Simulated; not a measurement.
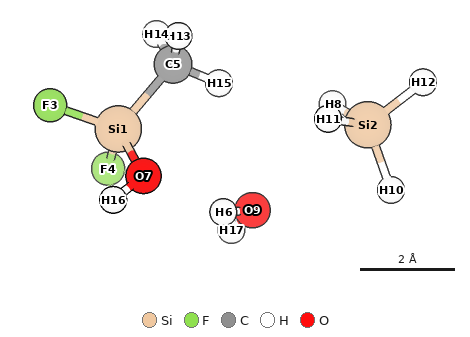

Fig. 1: The structure (ball-and-stick view, seen on its broad side; atoms are numbered from 1 in the order of the input). Bond lengths as drawn: C–H 1.09 Å, C–Si 1.83 Å, F–Si 1.59 Å, H–O 0.96 Å, H–Si 1.48 to 1.49 Å and O–Si 1.63 Å.

## Single-point calculation of CH₁₀F₂O₂Si₂

The run: single-point calculation of CH₁₀F₂O₂Si₂. Method and program: RKS PBE0-D4/def2-TZVPP.

The geometry is the product side of a reaction. The reaction was set up to form Si1–O7, H6–O9 and Si2–H8 and to break Si1–Si2, H6–O7 and H8–O9 (atoms counted from 1 in the order of the input); sticks are drawn by distance alone. The geometry comes from this level: PBE0-D4/def2-TZVP.

### Input file
```yaml
crystal:
  periodic: [false, false, false]
  atoms:
    - {symbol: Si, position_ang: [-1.867750, 0.805474, 0.976888]}
    - {symbol: Si, position_ang: [2.685503, -0.833754, -1.225541]}
    - {symbol: F, position_ang: [-2.787468, 1.577001, 2.018212]}
    - {symbol: F, position_ang: [-2.764312, 0.642091, -0.326141]}
    - {symbol: C, position_ang: [-0.325670, 1.706625, 0.601127]}
    - {symbol: H, position_ang: [-0.658593, -1.590437, -0.029802]}
    - {symbol: O, position_ang: [-1.555548, -0.678649, 1.586353]}
    - {symbol: H, position_ang: [1.932356, 0.247796, -1.907973]}
    - {symbol: O, position_ang: [-0.289466, -1.491827, -0.915521]}
    - {symbol: H, position_ang: [2.451730, -2.138484, -1.886265]}
    - {symbol: H, position_ang: [2.318109, -0.889399, 0.211006]}
    - {symbol: H, position_ang: [4.136798, -0.509114, -1.317185]}
    - {symbol: H, position_ang: [0.267138, 1.852609, 1.505910]}
    - {symbol: H, position_ang: [-0.548204, 2.683878, 0.168171]}
    - {symbol: H, position_ang: [0.265551, 1.132030, -0.114853]}
    - {symbol: H, position_ang: [-2.211507, -1.085303, 2.155613]}
    - {symbol: H, position_ang: [-1.048669, -1.430740, -1.499900]}
basis:
  gaussian: {orbitals: def2-TZVPP}
hamiltonian: {xc: pbe0, dispersion: d4}
output: {orbitals: {seedname: orbitals}}
```

Run on 4 CPU threads and a GPU, shared host.

Launched with:
```bash
dft run in.yaml --threads 4 --pin off --events-out ev --progress --plain --max-ram 46080MiB --backend cuda --devices 0, --max-vram 37GiB
```

### The program's output
```
Functional definition: PBE0
  name "PBE0"
  cite "Adamo & Barone, J. Chem. Phys. 110, 6158 (1999) doi:10.1063/1.478522"
  cite "Perdew, Burke & Ernzerhof, Phys. Rev. Lett. 77, 3865 (1996) doi:10.1103/PhysRevLett.77.3865"
  parent pbe
  parameter a = 0.25
  parameter kappa = 0.804
  parameter beta = 0.06672455060314922
  exchange = (1 - a)*pbe_x(kappa = kappa, mu = beta*pi^2/3) + a*exact_x
  correlation = pbe_c(beta = beta)
1966 factors; their error is unknown
mean field evaluation 1: about -26463.3313 eV, gradient 8.9e1 eV
mean field evaluation 2: about -26453.8608 eV, gradient 1.2e2 eV
mean field evaluation 4: about -26476.2770 eV, gradient 3.8e0 eV
mean field evaluation 8: about -26476.3047 eV, gradient 5.8e-2 eV
mean field evaluation 16: about -26476.3641 eV, gradient 3.3e-5 eV
mean field -26476.36410879 eV, -972.9884346739 hartree, gradient 3.3e-5 eV, S^2 0.000000; 0 other end points of the search recorded, 0 dependent functions left out
reference -26476.36415009 eV, -972.9884361917 hartree; 39, 39 occupied and 340, 340 virtual orbitals, 1966 factors
Total energy: -26476.65391187 eV, -972.9990847405 hartree
```

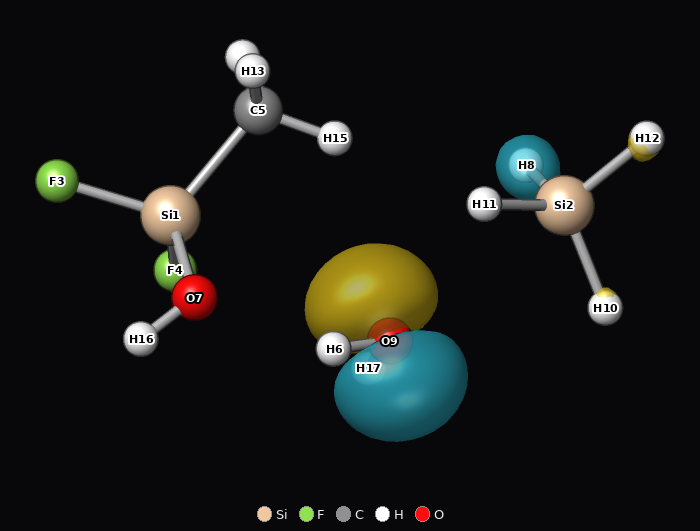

Fig. 2: The HOMO at ±0.15 Å⁻³ᐟ² (yellow and cyan are the two phases), seen face on. Its energy is −8.94 eV.

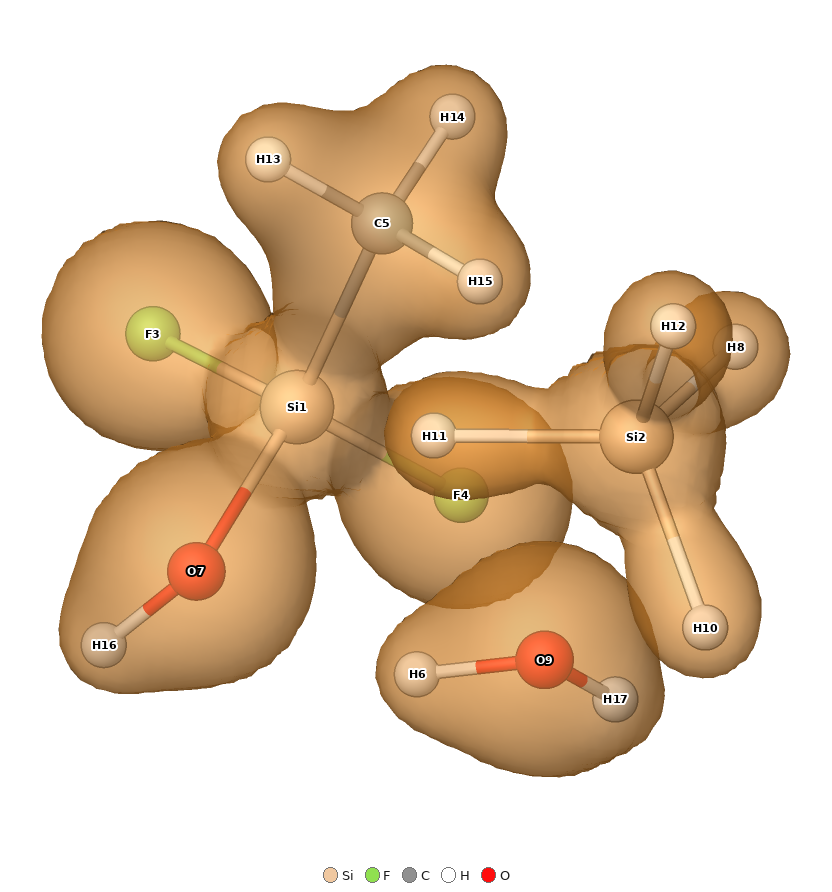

Fig. 3: Isosurface of the total electron density at 0.6 e/Å³ (orange), seen at an oblique angle. At this value the surface falls into three separate pieces. It is pinched off along the O···H (2.06 Å) contacts. On the grid the lowest density along these lines, outside the cores, is 0.13 e/Å³ (O···H, 2.06 Å), 1 e/Å³ (Si–F, 1.59 Å), 1 e/Å³ (Si–O, 1.63 Å) and 0.94 e/Å³ (C–Si, 1.83 Å).

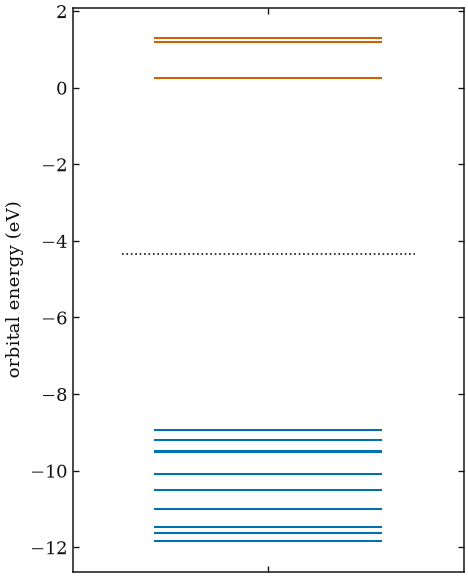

Fig. 4: Orbital energies near the frontier; the dotted line parts filled from empty levels, and levels within 0.02 eV of each other stand side by side. Highest filled −8.94 eV, lowest empty 0.25 eV, 9.19 eV apart.

### Results in brief

- outcome: converged
- total energy: −26476.6539 eV
- mean-field energy: −26476.3642 eV
- dispersion energy: −0.2898 eV
- SCF solution under orbital rotations: stable
- HOMO: −8.94 eV
- LUMO: 0.25 eV
- wall time: 4.1 s (CPU time 4.9 s)
- peak memory: 0.91 GiB

Hardware: one NVIDIA H100 GPU, with 4 threads of AMD EPYC 7R13. The machine and GPU were shared, and the program was a development build.
